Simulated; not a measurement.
# V_O (site 1) (+1) in a 96-atom cell of ZrO2 (P2_1/c)

Wanted: the geometry of V_O (site 1) at charge +1 in ZrO2 (P2_1/c), and the states that it brings. We take a cell of 96 host atoms with 1 O taken out.

Program: an electronic-structure code. Level of theory: plane-wave PAW DFT, r2SCAN; relaxation and single points of a defect supercell at fixed charge in a uniform background. Results are calculated unless marked as measured.

### 1. Set-up

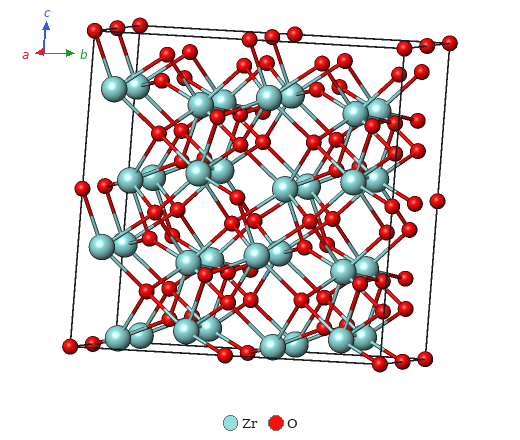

Start, viewed slightly off an axis; zirconium light teal, oxygen red. Bonds to atoms that aren't drawn are left out. Some periodic images of atoms are drawn too.

The cell holds 95 atoms: 32 Zr and 63 O. Its edges and angles: a = 10.304 Å, b = 10.454 Å, c = 10.658 Å, α = 90.0°, β = 99.4°, γ = 90.0°. It derives from ZrO2 (space group P2_1/c). Nearest the centre at fractional (0.465, 0.417, 0.578): Zr14 at 2.05 Å, Zr87 at 2.07 Å, Zr1 at 2.16 Å, O10 at 2.55 Å, O76 at 2.58 Å, O11 at 2.80 Å, O23 at 2.80 Å, O65 at 2.85 Å. The cell carries charge +1.

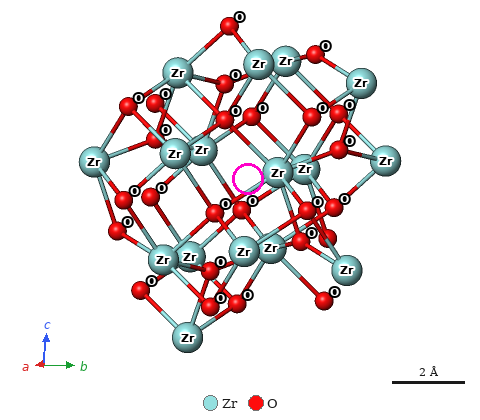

The atoms within 5 Å of the centre. A ring marks the centre wherever it is empty.

The host's dielectric constants go in as inputs: principal values (4.99, 5.46, 5.48) for the electrons alone, principal values (17.55, 22.75, 24.92) with the ions, computed on the host (DFPT, PBEsol, on the r2SCAN cell), and a cell off the functional's own equilibrium shifts the ionic part.

The cell's shortest repeat is 10.3 Å.

Spin is on, and the cell's moment is fixed at 1 μB.

### 2. Relaxing the atoms, r2SCAN

Each atom starts 0.05 Å or so off its site in a random direction. Forces are taken at one point at (¼, ¼, ¼). The cell holds 1 electron fewer than the neutral one, with a uniform background that keeps it neutral on the whole. The electron count is odd, so at least one spin is unpaired; this run locks the moment at 1 μB.

qp1_M1.relax/input.yaml reads:

```yaml
crystal:
  lattice:
    - [5.15224356, 0.0, 0.00176417]
    - [0.0, 5.22701853, 0.0]
    - [-0.87177064, 0.0, 5.25741753]
  atoms:
    - { symbol: Zr, position: [0.7238563, 0.95788826, 0.79024022] }
    - { symbol: Zr, position: [0.7238563, 0.54211174, 0.29024022] }
    - { symbol: Zr, position: [0.2761437, 0.45788826, 0.70975978] }
    - { symbol: Zr, position: [0.2761437, 0.04211174, 0.20975978] }
    - { symbol: O, position: [0.06920479, 0.16631108, 0.84402479] }
    - { symbol: O, position: [0.06920479, 0.33368892, 0.34402479] }
    - { symbol: O, position: [0.55039684, 0.25737204, 0.0220931] }
    - { symbol: O, position: [0.44960316, 0.75737204, 0.4779069] }
    - { symbol: O, position: [0.55039684, 0.24262796, 0.5220931] }
    - { symbol: O, position: [0.44960316, 0.74262796, 0.9779069] }
    - { symbol: O, position: [0.93079521, 0.66631108, 0.65597521] }
    - { symbol: O, position: [0.93079521, 0.83368892, 0.15597521] }
  supercell: [2, 2, 2]
  defects: [{ vacancy: 23 }]
total_charge: 1
basis:
  ecutwfc: 500
  xc_grid: 2
hamiltonian:
  xc: r2scan
  pseudopotentials: { kind: paw, paw: { folder: soft_1 } }
kpoints:
  mp_grid: { grid: [1, 1, 1], shift: [0.25, 0.25, 0.25] }
magnetization:
  spin_polarized: true
  initial_magnetization: 1
  spin_locking: { lock_magnetization: hard }
scf:
  occupations: { method: fixed }
  max_iter: 60
output:
  forces: true
  charged_corrections:
    epsilon: [[5.41, 0.0, 0.17], [0.0, 5.46, 0.0], [0.17, 0.0, 5.06]]
    static_epsilon: [[24.57, 0.0, 1.56], [0.0, 22.75, 0.0], [1.56, 0.0, 17.9]]
relax:
  f_tol: 0.02
  max_steps: 80
  random_displacement: { amplitude: 0.05, seed: 5257 }
checkpoint:
  write: "../qp1_M1.relax.run"
  compress: false
  write_wavefunctions: true
  write_every: 100000
```

Started as:

```console
> dft run input.yaml --threads 8 --pin off --max-ram 15073MiB --backend cpu --events-out ev --progress --plain --runs-dir out
```

Numbers of over 12 decimals in the logs are rounded to 6 here.

Output:

```text
[... repeated set-up lines and file paths are left out, and long positions are rounded to six places ...]
Warning: This run holds its total moment fixed (magnetization.spin_locking.lock_magnetization: hard) and mixes its density by anderson or broyden (scf.mixing.algorithm, typed or taken by auto). [...]
Engine: dft, aarch64-unknown-linux-gnu
Pseudopotentials: kind: paw
Pseudopotential: Zr, paw, valence charge 12, recommended cutoff 500 eV (meta_gga), soft_1/Zr.paw
Pseudopotential: O, paw, valence charge 6, recommended cutoff 500 eV (meta_gga), soft_1/O.paw
Functional definition: r2SCAN
  parameter k0 = 0.174
  parameter k1 = 0.065
  parameter a1 = 4.9479
  exchange = r2scan_x(k0 = k0, k1 = k1, a1 = a1)
  correlation = r2scan_c
Crystal: 95 atoms, lattice volume = 1132.759 Å³
Basis set: ecut = 500 eV, 28759 PW (Γ), exchange–correlation on 160×160×160 points (8 copies of the dense FFT grid, shifted against one another)
Bands: 476, of which v1, the nominal top of the filled ones, is band 381 counted from 1 (380 counted from 0)
Symmetry: 1 space group operations
k-points: 1
Non-local potential: Zr, projectors of the file, l = 0: 3, l = 1: 2, l = 2: 2, l = 3: 1
Non-local potential: O, projectors of the file, l = 0: 2, l = 1: 2, l = 2: 1
PAW form: soft (Blöchl's): semilocal exchange-correlation on the pseudo side does not see the compensation charge
PAW frozen core: Zr, regenerated for the run's functional (the file was generated under x = pbe(κ = 0.804, μ = 0.219515), c = pbe(β = 0.066725))
PAW frozen core: O, regenerated for the run's functional (the file was generated under x = pbe(κ = 0.804, μ = 0.219515), c = pbe(β = 0.066725))
PAW one-centre angular grid: Zr, 590 points (default); XC on 160 Gauss nodes
PAW one-centre angular grid: O, 302 points (default); XC on 160 Gauss nodes
Initial density: superposition of atomic densities (chi_scale 0.1, normalization cell, long waves kept (reshape's long-wave potential 0.30 eV rms))
Starting moments: Σ|m| = 1 μB on 95 of 95 sites
Initial wavefunctions: pseudopotential atomic-orbital guess
Functional: x = r2scan, c = r2scan; τ floored in thin density (d = 2e-4 eV/Å³)
SCF iter   1: F=—  HF=-170258.670550 eV  |F-HF|=—  |Δ(HF+E_count)|=         —  Δρ=3.17e-2 (↑3.10e-2 ↓3.17e-2)  dr2=4.52e1  dr2_τ=2.09e0  dr2_m=7.68e-2  M=1.000 μB ∫|m|=1.086 μB  β_m=1.20  ethr=3.10e-3  ⟨swp⟩=5.0  Hψ=2606  notcnv=0  defer=184
preconditioner: auto → Resta (q_TF=auto, 2.553 Å⁻¹)  ε∞=5.1  [insulator: Δε(μ)=1.579 eV  Ē_g=12.253 eV  n_scr=316 (ndim 8)  ℏωp=24.8 eV  f_vac=0.000  ε∞_Penn≈5.1]
spin=Collinear: Resta preconditioning applied to the charge; magnetization (m = ρ↑ − ρ↓) channel mixes plain (no charge-response kernel on spin).
SCF iter   2: F=—  HF=-170258.888681 eV  |F-HF|=—  |Δ(HF+E_count)|=   2.18e-1  Δρ=2.18e-2 (↑2.18e-2 ↓2.18e-2)  dr2=1.99e1  dr2_τ=2.87e-1  dr2_m=1.38e-3  M=1.000 μB ∫|m|=1.109 μB  β_m=1.20  ethr=3.10e-3  ⟨swp⟩=4.0  Hψ=1626  notcnv=0  defer=182  κ⁻¹=1.0e0(r=1)
SCF iter   3: F=—  HF=-170261.855517 eV  |F-HF|=—  |Δ(HF+E_count)|=    2.97e0  Δρ=1.31e-2 (↑1.31e-2 ↓1.31e-2)  dr2=6.11e0  dr2_τ=9.02e-2  dr2_m=1.25e-3  M=1.000 μB ∫|m|=1.069 μB  β_m=1.20  ethr=2.62e-3  ⟨swp⟩=3.0  Hψ=1403  notcnv=0  defer=186  κ⁻¹=1.2e-1(r=2)
SCF iter   4: F=—  HF=-170262.476237 eV  |F-HF|=—  |Δ(HF+E_count)|=   6.21e-1  Δρ=5.93e-3 (↑5.93e-3 ↓5.91e-3)  dr2=1.31e0  dr2_τ=2.02e-2  dr2_m=6.68e-4  M=1.000 μB ∫|m|=1.065 μB  β_m=1.20  ethr=8.04e-4  ⟨swp⟩=4.0  Hψ=1281  notcnv=0  defer=187  κ⁻¹=3.0e-2(r=3)
SCF iter   5: F=—  HF=-170262.455450 eV  |F-HF|=—  |Δ(HF+E_count)|=   2.08e-2  Δρ=1.96e-3 (↑1.95e-3 ↓1.96e-3)  dr2=1.24e-1  dr2_τ=2.46e-3  dr2_m=3.59e-4  M=1.000 μB ∫|m|=1.054 μB  β_m=1.20  ethr=1.72e-4  ⟨swp⟩=3.0  Hψ=1157  notcnv=0  defer=187  κ⁻¹=1.2e-3(r=4)
SCF iter   6: F=—  HF=-170262.497599 eV  |F-HF|=—  |Δ(HF+E_count)|=   4.21e-2  Δρ=1.17e-3 (↑1.17e-3 ↓1.17e-3)  dr2=4.16e-2  dr2_τ=8.44e-4  dr2_m=3.81e-4  M=1.000 μB ∫|m|=1.057 μB  β_m=1.20  ethr=1.63e-5  ⟨swp⟩=3.0  Hψ=904  notcnv=0  defer=187  κ⁻¹=8.0e-4(r=5)
SCF iter   7: F=—  HF=-170262.514901 eV  |F-HF|=—  |Δ(HF+E_count)|=   1.73e-2  Δρ=3.43e-4 (↑3.43e-4 ↓3.34e-4)  dr2=4.30e-3  dr2_τ=8.20e-5  dr2_m=2.29e-5  M=1.000 μB ∫|m|=1.055 μB  β_m=1.20  ethr=5.46e-6  ⟨swp⟩=3.5  Hψ=1626  notcnv=0  defer=187  κ⁻¹=8.6e-5(r=6)
SCF iter   8: F=—  HF=-170262.514066 eV  |F-HF|=—  |Δ(HF+E_count)|=   8.35e-4  Δρ=2.05e-4 (↑2.00e-4 ↓2.05e-4)  dr2=1.28e-3  dr2_τ=3.09e-5  dr2_m=4.75e-6  M=1.000 μB ∫|m|=1.055 μB  β_m=1.20  ethr=5.65e-7  ⟨swp⟩=2.5  Hψ=1212  notcnv=0  defer=187  κ⁻¹=3.2e-5(r=7)
SCF iter   9: F=—  HF=-170262.514817 eV  |F-HF|=—  |Δ(HF+E_count)|=   7.51e-4  Δρ=8.74e-5 (↑8.74e-5 ↓8.37e-5)  dr2=1.97e-4  dr2_τ=6.28e-6  dr2_m=1.10e-6  M=1.000 μB ∫|m|=1.055 μB  β_m=1.20  ethr=1.68e-7  ⟨swp⟩=2.0  Hψ=1470  notcnv=0  defer=187  κ⁻¹=5.8e-6(r=8)
SCF iter  10: F=—  HF=-170262.514959 eV  |F-HF|=—  |Δ(HF+E_count)|=   1.42e-4  Δρ=3.93e-5 (↑3.78e-5 ↓3.93e-5)  dr2=4.39e-5  dr2_τ=1.15e-6  dr2_m=2.98e-7  M=1.000 μB ∫|m|=1.055 μB  β_m=1.20  ethr=2.59e-8  ⟨swp⟩=2.0  Hψ=1307  notcnv=0  defer=187  κ⁻¹=1.8e-6(r=8)
SCF iter  11: F=—  HF=-170262.514978 eV  |F-HF|=—  |Δ(HF+E_count)|=   1.90e-5  Δρ=1.86e-5 (↑1.86e-5 ↓1.84e-5)  dr2=1.20e-5  dr2_τ=2.08e-7  dr2_m=1.13e-7  M=1.000 μB ∫|m|=1.055 μB  β_m=1.20  ethr=1.31e-9  ⟨swp⟩=3.5  Hψ=2483  notcnv=0  κ⁻¹=2.0e-6(r=8)
SCF iter  12: F=-170262.514984 eV  HF=-170262.514983 eV  |F-HF|=1.20e-6  |Δ(HF+E_count)|=   4.57e-6  Δρ=6.98e-6 (↑6.98e-6 ↓6.79e-6)  dr2=1.38e-6  dr2_τ=4.11e-8  dr2_m=8.21e-9  M=1.000 μB ∫|m|=1.055 μB  ethr=1.31e-9  ⟨swp⟩=3.0  Hψ=2481  notcnv=0
SCF 1 converged in 12 iterations: F = -170262.514984 eV  dr2 = 1.38e-6
  greatest PAW one-centre occupation: 1.005 electrons in one spin orbital (limit 2), on the Zr atom at site 50 (counted from 0), in its partial waves of l = 0
relax step   1: F+E_penalty+E_count = -170262.51498379 eV  Δ(F+E_penalty+E_count) = +0.000e0 eV  max|allowed force component| = 2.741e0 eV/Å  Δτ_max = 0.0000 Å  (12 SCF iters, dr2 threshold 1.00e-5 eV, accepted)
[... the SCF cycles and remarks between the steps are left out from here to the last step ...]
relax step   2: F+E_penalty+E_count = -170264.46075223 eV  Δ(F+E_penalty+E_count) = -1.946e0 eV  max|allowed force component| = 1.945e0 eV/Å  Δτ_max = 0.1965 Å  (8 SCF iters, dr2 threshold 1.00e-4 eV, accepted)
relax step   3: F+E_penalty+E_count = -170265.16980681 eV  Δ(F+E_penalty+E_count) = -7.091e-1 eV  max|allowed force component| = 1.292e-1 eV/Å  Δτ_max = 0.0780 Å  (7 SCF iters, dr2 threshold 1.00e-4 eV, accepted)
relax step   4: F+E_penalty+E_count = -170265.17954585 eV  Δ(F+E_penalty+E_count) = -9.739e-3 eV  max|allowed force component| = 5.490e-2 eV/Å  Δτ_max = 0.0547 Å  (8 SCF iters, dr2 threshold 1.04e-6 eV, accepted)
relax step   5: F+E_penalty+E_count = -170265.18002076 eV  Δ(F+E_penalty+E_count) = -4.749e-4 eV  max|allowed force component| = 3.962e-2 eV/Å  Δτ_max = 0.0272 Å  (8 SCF iters, accepted)
SCF iter   1: F=—  HF=-170265.181438 eV  |F-HF|=—  |Δ(HF+E_count)|=         —  Δρ=1.07e-4 (↑1.02e-4 ↓1.07e-4)  dr2=3.14e-4  dr2_τ=2.47e-3  dr2_m=2.31e-6  M=1.000 μB ∫|m|=1.050 μB  β_m=1.20  ethr=4.27e-7  ⟨swp⟩=5.0  Hψ=2249  notcnv=0  defer=187
SCF iter   2: F=—  HF=-170265.182153 eV  |F-HF|=—  |Δ(HF+E_count)|=   7.14e-4  Δρ=7.35e-5 (↑7.34e-5 ↓7.35e-5)  dr2=1.76e-4  dr2_τ=3.24e-6  dr2_m=6.37e-8  M=1.000 μB ∫|m|=1.050 μB  β_m=1.20  ethr=4.12e-8  ⟨swp⟩=2.0  Hψ=1779  notcnv=0  defer=187  κ⁻¹=1.0e0(r=1)
SCF iter   3: F=—  HF=-170265.182131 eV  |F-HF|=—  |Δ(HF+E_count)|=   2.20e-5  Δρ=4.37e-5 (↑4.37e-5 ↓4.37e-5)  dr2=6.17e-5  dr2_τ=1.17e-6  dr2_m=2.24e-8  M=1.000 μB ∫|m|=1.050 μB  β_m=1.20  ethr=2.32e-8  ⟨swp⟩=2.0  Hψ=991  notcnv=0  defer=183  κ⁻¹=1.3e-2(r=2)
SCF iter   4: F=—  HF=-170265.180344 eV  |F-HF|=—  |Δ(HF+E_count)|=   1.79e-3  Δρ=1.26e-5 (↑1.23e-5 ↓1.26e-5)  dr2=4.95e-6  dr2_τ=8.83e-8  dr2_m=7.19e-9  M=1.000 μB ∫|m|=1.050 μB  β_m=1.20  ethr=8.11e-9  ⟨swp⟩=2.0  Hψ=1529  notcnv=0  defer=183  κ⁻¹=5.8e-4(r=3)
SCF iter   5: F=—  HF=-170265.180345 eV  |F-HF|=—  |Δ(HF+E_count)|=   1.57e-6  Δρ=6.92e-6 (↑6.92e-6 ↓6.81e-6)  dr2=1.33e-6  dr2_τ=2.22e-8  dr2_m=2.08e-9  M=1.000 μB ∫|m|=1.050 μB  β_m=1.20  ethr=6.51e-10  ⟨swp⟩=2.0  Hψ=1209  notcnv=0  defer=183  κ⁻¹=1.7e-4(r=4)
SCF iter   6: F=—  HF=-170265.180346 eV  |F-HF|=—  |Δ(HF+E_count)|=   4.48e-7  Δρ=2.68e-6 (↑2.61e-6 ↓2.68e-6)  dr2=1.76e-7  dr2_τ=3.82e-9  dr2_m=1.45e-9  M=1.000 μB ∫|m|=1.050 μB  β_m=1.20  ethr=1.75e-10  ⟨swp⟩=2.5  Hψ=1371  notcnv=0  defer=183  κ⁻¹=3.9e-5(r=5)
SCF iter   7: F=-170265.180346 eV  HF=-170265.180346 eV  |F-HF|=2.94e-8  |Δ(HF+E_count)|=   9.21e-8  Δρ=1.23e-6 (↑1.23e-6 ↓1.21e-6)  dr2=3.96e-8  dr2_τ=1.02e-9  dr2_m=1.49e-10  M=1.000 μB ∫|m|=1.050 μB  ethr=1.31e-11  ⟨swp⟩=3.5  Hψ=2482  notcnv=0
SCF 6 converged in 7 iterations: F = -170265.180346 eV  dr2 = 3.96e-8
relax step   6: F+E_penalty+E_count = -170265.18034583 eV  Δ(F+E_penalty+E_count) = -3.251e-4 eV  max|allowed force component| = 5.817e-3 eV/Å  Δτ_max = 0.0128 Å  (7 SCF iters, accepted)
NSCF: frozen V_eff on 1 k-points
the band table was solved once a step of the walk had ended and its energy, with any forces and stress, was formed, with the checks that follow a solve (4015 applications of the Hamiltonian). They found nothing against the state; [...]
iter 1 solved again at ethr=5.23e-12 eV; its pass at ethr=3.10e-3 eV (dr2=3.98e-8 eV) is discarded
SCF iter   1: F=—  HF=-170265.180346 eV  |F-HF|=—  |Δ(HF+E_count)|=         —  Δρ=1.23e-6 (↑1.23e-6 ↓1.21e-6)  dr2=3.97e-8  dr2_τ=1.02e-9  dr2_m=1.49e-10  M=1.000 μB ∫|m|=1.050 μB  β_m=1.20  ethr=5.23e-12  ⟨swp⟩=1.0  Hψ=2644  notcnv=0
SCF iter   2: F=-170265.180346 eV  HF=-170265.180346 eV  |F-HF|=1.85e-8  |Δ(HF+E_count)|=   1.57e-8  Δρ=9.16e-7 (↑9.06e-7 ↓9.16e-7)  dr2=2.27e-8  dr2_τ=5.40e-10  dr2_m=8.50e-12  M=1.000 μB ∫|m|=1.050 μB  ethr=5.21e-12  ⟨swp⟩=2.5  Hψ=1721  notcnv=0
SCF 7 converged in 2 iterations: F = -170265.180346 eV  dr2 = 2.27e-8
NSCF: frozen V_eff on 1 k-points
the band table was solved once a step of the walk had ended and its energy, with any forces and stress, was formed, with the checks that follow a solve (2698 applications of the Hamiltonian). They found nothing against the state; [...]
SCF converged after 2 iterations
Stability not checked: this state was not tested for a lower state beside it, because the mixer in use, unlike msr1, does not test its closes by its own steps (another_mixer; see scf.mixing.algorithm and scf.lower_state_search)
Magnetization: 1.0000 μB (381.0000 up, 380.0000 down)
Absolute magnetization: 1.0570 μB (∫|ρ↑−ρ↓|, with the PAW one-centre terms)
Spin contamination: 0.0018 ħ² per cell (⟨S²⟩ above its minimum at these occupations)
Per-site moments (μB) at R_I (Å): [(0.058741, 0.844658), (0.000926709, 0.846759), (0.00191453, 0.847364), [... 92 left out ...]
Free energy (F): -170265.180346 eV
Harris-Foulkes:  -170265.180346 eV  (|F-HF|=1.85e-8)
Internal energy: -170265.180346 eV  (E = F + TS)
E sigma→0 (E₀):  -170265.180346 eV
Fermi energy:    12.486154 (↑ 12.486154, ↓ 9.860668) eV
--- Per-component energies (eV) ---
  E_band       = -3722.507494
  E_kinetic    = 20845.797928
  E_local      = -40198.441849  (includes V_loc(G=0)·N_el)
  E_nonlocal   = 5542.368773
  E_hartree    = 14074.966404
  E_xc         = -9303.580066
  E_vxc        = -12995.066609  (∫ρ·V_xc dr)
  E_paw        = -105751.865223  (= ΣΔE_a)
  E_vpaw       = -5861.136324  (= ΣTr[D̂ρ^β])
  E_aug_tail   = 0.016743  (compensation charges beyond the density's cutoff)
  E_vtau       = 794.022485  (kinetic-family band-sum trace: ∫τ·v_τ [+ j·A + Jᵃ·Aᵃ] dr)
  E_ewald      = -55467.159027
  E_core_change = -7.284029  (= ΣΔE_core)
  E_smearing   = -0.000000  (= −TS)
  E_closure    = 0.000000  (closes the sum)
  E_deformation_potential = 20.043298  (in the stress; not in F)
  Σ components = -170265.180346   (vs F -170265.180346, Δ=0.00e0)
--- Forces (eV/Å), atoms counted from 1 ---
  atom   1  Zr     0.00187122    -0.00431845     0.00523547
  atom   2  Zr    -0.00134189    -0.00013434     0.00580235
  [... 7 atoms left out ...]
  atom  10  O     -0.00572369    -0.00145896     0.00044592
  atom  11  O      0.00142344    -0.00148998    -0.00298623
  [... 2 atoms left out ...]
  atom  14  Zr    -0.00108579     0.00321761    -0.00456670
  [... 8 atoms left out ...]
  atom  23  O     -0.00112607    -0.00166051     0.00361753
  [... 41 atoms left out ...]
  atom  65  O      0.00102024    -0.00123687     0.00128305
  [... 1 atom left out ...]
  atom  67  O      0.00076558    -0.00125396     0.00138413
  [... 8 atoms left out ...]
  atom  76  O      0.00304486     0.00126150    -0.00153309
  [... 10 atoms left out ...]
  atom  87  Zr    -0.00297161     0.00264380    -0.00490197
  [... 1 atom left out ...]
  atom  89  O     -0.00199257     0.00259300     0.00194929
  [... 6 atoms left out ...]
  max |Σ_I F_I| component: 2.03e-3 eV/Å
--- Charged-cell corrections in eV (Makov–Payne, q = +1.000 e, ε = [[24.570, 0.000, 1.560], [0.000, 22.750, 0.000], [1.560, 0.000, 17.900]]) ---
  F (periodic)     = -170265.180346  (uncorrected; the corrections below are reported, never added to it)
  E_corr1          = +0.090423  (monopole, q²α_M/2ε̄L, of the cell on which ε is isotropic)
  F Makov-Payne    = -170265.089923  (F + E_corr1; no measured alignment; for a localised charge, not one spread in a band: unchecked)
  no potential alignment in this run, which stands beside a crystal: run the host's input off dft write-host-input, and read the two finished runs by dft place-levels (neither reads a slab, a wire or a sheet, whose cell leaves a vacuum)
--- Band table (eV) ---
  k-point 0 ↑: bands = ["-39.1957", "-39.1075", "-39.0973", "-39.0793", [... 468 left out ...] "17.3140", "17.3558", "17.3945", "17.4106"]
  k-point 0 ↓: bands = ["-39.1281", "-39.1034", "-39.0823", "-39.0556", [... 468 left out ...] "17.3423", "17.3713", "17.4073", "17.4237"]
--- Relaxed structure (6 steps of the walk, 6 accepted, 0 SCFs on fresh bases) ---
  F+E_penalty+E_count = -170265.18034583 eV   max|allowed force component| = 5.817e-3 eV/Å
  atoms:
    - { symbol: Zr, position: [0.359740, 0.483759, 0.389691] }
    - { symbol: Zr, position: [0.361392, 0.270418, 0.145880] }
    [... 7 atoms left out ...]
    - { symbol: O, position: [0.242715, 0.370894, 0.494783] }
    - { symbol: O, position: [0.465425, 0.334718, 0.332422] }
    [... 2 atoms left out ...]
    - { symbol: Zr, position: [0.356453, 0.263984, 0.649220] }
    [... 8 atoms left out ...]
    - { symbol: O, position: [0.468850, 0.343806, 0.816811] }
    [... 41 atoms left out ...]
    - { symbol: O, position: [0.534333, 0.172981, 0.666904] }
    [... 1 atom left out ...]
    - { symbol: O, position: [0.724895, 0.380339, 0.738171] }
    [... 8 atoms left out ...]
    - { symbol: O, position: [0.534574, 0.580184, 0.429730] }
    [... 10 atoms left out ...]
    - { symbol: Zr, position: [0.646797, 0.525056, 0.607082] }
    [... 1 atom left out ...]
    - { symbol: O, position: [0.531265, 0.657879, 0.675718] }
    [... 6 atoms left out ...]
```

Run time: 7.8 min. Hardware: 8 threads of Arm Neoverse V1, shared host; peak memory 7.7 GiB.

(Continued in part 2 of 2.)

[Logs are printed without paths, hosts, clocks, repeated set-up lines and the standing remarks that a program may print on its own settings, such as how far it seeks lower states.]

[Hosts, paths, dates, database ids (printed as entryN), source tags and the programs' standing remarks are cut or masked in the printed files.]

[A defect's name tells the site on which it was built; relaxed atoms can leave that site.]

[For some hosts the program warned that the k-mesh of the response run may be too coarse for force constants and the static dielectric constant; such warnings are not shown here.]
